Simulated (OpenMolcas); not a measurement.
## Run report: Pr⁴⁺, multiconfigurational calculation

- system: Pr⁴⁺, among 7 point charges of −0.5 e at 2.21 Å, pentagonal bipyramid (D5h), axial distortion 1.06, whose field is part of the energies.
- method: state-averaged CASSCF, active space 1 electron in the shell 4f, basis ANO-RCC-VTZP, DKH2 scalar Hamiltonian, spin-orbit coupling by RASSI with atomic mean-field integrals (OpenMolcas)

Input:
```
&GATEWAY
Coord
1

Pr 0.0 0.0 0.0
Basis=ANO-RCC-VTZP
Group=NoSym
NoMove
AngMom=0.0 0.0 0.0
AMFI
XField
7 Angstrom 0
2.210000 0.000000 0.000000 -0.500000
0.682928 2.101835 0.000000 -0.500000
-1.787928 1.299005 0.000000 -0.500000
-1.787928 -1.299005 0.000000 -0.500000
0.682928 -2.101835 0.000000 -0.500000
0.000000 0.000000 2.342600 -0.500000
0.000000 0.000000 -2.342600 -0.500000
&SEWARD
&RASSCF
FileOrb=start.orb
Symmetry=1
Spin=2
nActEl=1 0 0
Inactive=27
Ras2=7
CIRoot=7 7 1
SDav=7
CIMx=300
Iter=120 100
PrWF=0.3
OrbListing=Nothing
MaxOrb=0
>>> COPY $Project.JobIph JOB001
&RASSI
NrOfJobIphs=1 7
1 2 3 4 5 6 7
IphNames
JOB001
EJob
SpinOrbit
DIPRint=1.0
SOCoupling=1000.0
Subsets=2
Property=9
'ANGMOM' 1 'ANGMOM' 2 'ANGMOM' 3 'MLTPL  1' 1 'MLTPL  1' 2 'MLTPL  1' 3
'AMFI' 1 'AMFI' 2 'AMFI' 3
SOProperty=3
'ANGMOM' 1 'ANGMOM' 2 'ANGMOM' 3
```

The file start.orb holds starting orbitals from an earlier step. A driver script formed the levels outside the program, from RASSI's spin-orbit matrix and the active-space energies, averaged over the components of each term or state.

Launched with:
```bash
OMP_NUM_THREADS=1 MOLCAS_MEM=2252 MOLCAS_PROJECT=a pymolcas a.inp > a.log  # once for each step of the input, in one work folder
```

Log (extracts):
```
--- SEWARD ---
Basis set label: PR.ANO-RCC...8S7P5D3F2G1H.

      Electronic valence basis set:
      ------------------
      Associated Effective Charge  59.000000 au
      Associated Actual Charge     59.000000 au
      Nuclear Model: Point charge

      Shell  nPrim  nBasis  Cartesian Spherical Contaminant
         s      25       8        X
         p      22       7        X
         d      15       5                 X
         f      11       3                 X
         g       4       2                 X
         h       2       1                 X
                  Relativistic Douglas-Kroll-Hess integrals:
                    - DKH order of Hamiltonian: 2
                    - DKH order of Properties : 0
                  Atomic mean-field integrals
--- RASSCF ---
Wave function specifications:
      -----------------------------

      Number of closed shell electrons          54
      Number of electrons in active shells       1
      Max number of holes in RAS1 space          0
      Max nr of electrons in RAS3 space          0
      Number of inactive orbitals               27
      Number of active orbitals                  7
      Number of secondary orbitals              70
      Spin quantum number                      0.5
      State symmetry                             1
Orbital specifications:
      -----------------------

      Symmetry species                           1
                                                 a
      Frozen orbitals                            0
      Inactive orbitals                         27
      Active orbitals                            7
      RAS1 orbitals                              0
      RAS2 orbitals                              7
      RAS3 orbitals                              0
      Secondary orbitals                        70
      Deleted orbitals                           0
      Number of basis functions                104
      Number of CSFs                             7
      Number of root(s) required                 7
      Iter CI   SX   CI       RASSCF       Energy    max ROT     max BLB   max BLB  Level Ln srch  Step   QN
          iter iter root      energy       change     param      element    value   shift minimum  type update
 Nr of preliminary CI iterations:   1
      Total energies have been shifted. Add                -9000.00 au
        1   1   10    0  -230.09641548    0.00E+00  -1.65E-01*  25  41 1 -4.56E-01*  0.03   0.00    SX    NO
        2   1   10    0  -230.39330374   -2.97E-01* -5.62E-02   22  55 1  1.09E-01*  0.40   0.00    SX    NO
        3   1    9    0  -230.41062306   -1.73E-02* -1.58E-02   25  41 1 -2.27E-02*  0.31   0.00    SX    NO
        4   1    9    0  -230.41179373   -1.17E-03* -6.05E-03   22  55 1  7.25E-03*  0.34   0.00    SX    NO
        5   1    8    0  -230.41189105   -9.73E-05* -1.29E-03   21  54 1 -1.70E-03*  0.33   0.82    QN   YES
        6   1    7    0  -230.41190000   -8.95E-06*  1.26E-04   25  38 1  4.09E-04*  0.33   1.12    QN   YES
        7   1    6    0  -230.41190034   -3.43E-07* -7.52E-05   25  32 1 -1.53E-04*  0.33   1.20    QN   YES
        8   1    5    0  -230.41190038   -3.95E-08* -4.50E-05   25  32 1 -6.07E-05   0.33   1.31    QN   YES
        9   1    5    0  -230.41190039   -9.40E-09   1.86E-05   25  38 1 -2.38E-05   0.33   1.13    QN   YES
      Convergence after  9 iterations
       10   1    5    0  -230.41190039   -9.68E-10   1.86E-05   27  31 1  3.74E-06   0.33   1.13    QN   YES
      Natural orbitals and occupation numbers for root  1
      sym 1:   0.000000   1.000000   0.000000   0.000000   0.000000  -0.000000   0.000000
      Natural orbitals and occupation numbers for root  2
      sym 1:   0.000000  -0.000000   0.000000  -0.000000   0.000000   1.000000   0.000000
      Natural orbitals and occupation numbers for root  3
      sym 1:   0.000000   0.000000   1.000000  -0.000000   0.000000  -0.000000  -0.000000
::    RASSCF root number  1 Total energy:  -9230.41247996
::    RASSCF root number  2 Total energy:  -9230.41247996
::    RASSCF root number  3 Total energy:  -9230.41244321
::    RASSCF root number  4 Total energy:  -9230.41244321
::    RASSCF root number  5 Total energy:  -9230.41227719
::    RASSCF root number  6 Total energy:  -9230.41058960
::    RASSCF root number  7 Total energy:  -9230.41058960
--- RASSI ---
SPIN-FREE ENERGIES:
  (Shifted by EMIN (a.u.) =      -9230.4124799610)

 SF State       Relative EMIN(au)   Rel lowest level(eV)    D:o, cm**(-1)      L_eff

     1             0.0000000000        0.0000000000              0.0000         3.0
     2             0.0000000000        0.0000000000              0.0000         3.0
     3             0.0000367494        0.0010000012              8.0656         3.0
     4             0.0000367521        0.0010000762              8.0662         3.0
     5             0.0002027666        0.0055175611             44.5021         3.0
     6             0.0018903608        0.0514393388            414.8862         3.0
     7             0.0018903608        0.0514393388            414.8862         3.0
     Dipole printing threshold changed to   1.00000000E+00

++ Dipole transition strengths (spin-free states):
   -----------------------------------------------
     for osc. strength at least  1.00000000E+00

  ( Max oscillator strength is only    2.4427173621057722E-010 )
--
Eigenvalues of complex Hamiltonian:
   -----------------------------------
  (Shifted by EMIN (a.u.) =      -9230.4124799610)

 SO State       Relative EMIN(au)   Rel lowest level(eV)    D:o, cm**(-1)     J-value

     1            -0.0082731646        0.0000000000              0.0000         2.1
     2            -0.0082731646        0.0000000000              0.0000         2.1
     3            -0.0081823655        0.0024707714             19.9281         2.5
     4            -0.0081823655        0.0024707714             19.9281         2.5
     5            -0.0067143663        0.0424170631            342.1167         1.2
     6            -0.0067143663        0.0424170631            342.1167         1.2
     7             0.0062420204        0.3949783066           3185.7149         3.2
     8             0.0062420204        0.3949783066           3185.7149         3.2
     9             0.0063482922        0.3978701092           3209.0388         3.5
    10             0.0063482922        0.3978701092           3209.0388         3.5
    11             0.0065176693        0.4024790966           3246.2128         2.6
    12             0.0065176693        0.4024790966           3246.2128         2.6
    13             0.0081189043        0.4460509195           3597.6433         1.4
    14             0.0081189043        0.4460509195           3597.6433         1.4
Weights of the five most important spin-orbit-free states for each spin-orbit state.

 SO State  Total energy (au)           Spin-free states, spin, and weights
 -------------------------------------------------------------------------------------------------------
    1        -0.008273       1 0.5  0.3577    2 0.5  0.3577    3 0.5  0.1423    4 0.5  0.1423    5 0.5  0.0000
    2        -0.008273       1 0.5  0.3577    2 0.5  0.3577    3 0.5  0.1423    4 0.5  0.1423    5 0.5  0.0000
    3        -0.008182       5 0.5  0.4229    4 0.5  0.2885    3 0.5  0.2885    1 0.5  0.0000    2 0.5  0.0000
    4        -0.008182       5 0.5  0.4229    4 0.5  0.2885    3 0.5  0.2885    1 0.5  0.0000    2 0.5  0.0000
    5        -0.006714       7 0.5  0.4102    6 0.5  0.4102    2 0.5  0.0898    1 0.5  0.0898    5 0.5  0.0000
    6        -0.006714       7 0.5  0.4102    6 0.5  0.4102    2 0.5  0.0898    1 0.5  0.0898    5 0.5  0.0000
    7         0.006242       3 0.5  0.3577    4 0.5  0.3577    1 0.5  0.1423    2 0.5  0.1423    5 0.5  0.0000
    8         0.006242       3 0.5  0.3577    4 0.5  0.3577    1 0.5  0.1423    2 0.5  0.1423    5 0.5  0.0000
    9         0.006348       5 0.5  0.5771    4 0.5  0.2115    3 0.5  0.2115    1 0.5  0.0000    2 0.5  0.0000
   10         0.006348       5 0.5  0.5771    4 0.5  0.2115    3 0.5  0.2115    1 0.5  0.0000    2 0.5  0.0000
   11         0.006518       2 0.5  0.4102    1 0.5  0.4102    6 0.5  0.0898    7 0.5  0.0898    5 0.5  0.0000
   12         0.006518       2 0.5  0.4102    1 0.5  0.4102    6 0.5  0.0898    7 0.5  0.0898    5 0.5  0.0000
```

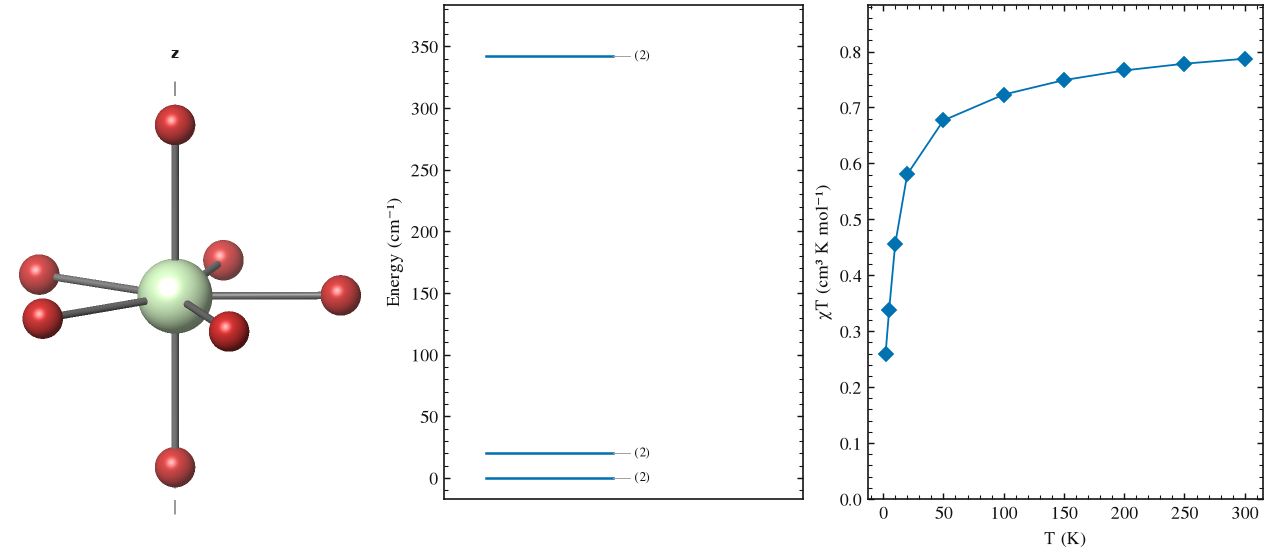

Fig. 1: Pr⁴⁺ (4f) among 7 point charges of −0.5 e at 2.21 Å, arranged as: pentagonal bipyramid (D5h), axial distortion 1.06, with its levels and susceptibility. Labels give the representation in O, Td, D4 or D3 as the site allows (double group for half-integer spin) where it could be assigned and, in brackets, the degeneracy; spin-free states, where drawn, share the zero of the spin-orbit levels. Powder susceptibility by Van Vleck's formula. The ground level is a Kramers doublet, 100 % from states of spin multiplicity 2, effective J = 2.50, with |mJ| = 3/2 the largest share (100 %). Its principal g values are 0.00, 0.00 and 2.57, easy-axis. The next level lies at 20 cm⁻¹. The lowest J multiplet spreads over 342 cm⁻¹. χT is 0.259 cm³ K mol⁻¹ at 2 K and 0.787 at 300 K, an effective moment of 2.51 μB.

Key numbers:

```
                                 quantity                                                                 value
                                  outcome                                                             converged
      energy of the lowest spin-free term                                                   −9230.41248 hartree
    energy of the lowest spin-orbit level                                                   −9230.42075 hartree
largest spread among components of a term                                                              0.0 cm⁻¹
                                 hardware  1 thread of Arm Neoverse V2, 24 GiB of memory available, shared host
                                wall time                                                                 5.3 s
```

Remarks:

Caveats: point charges have no covalency.
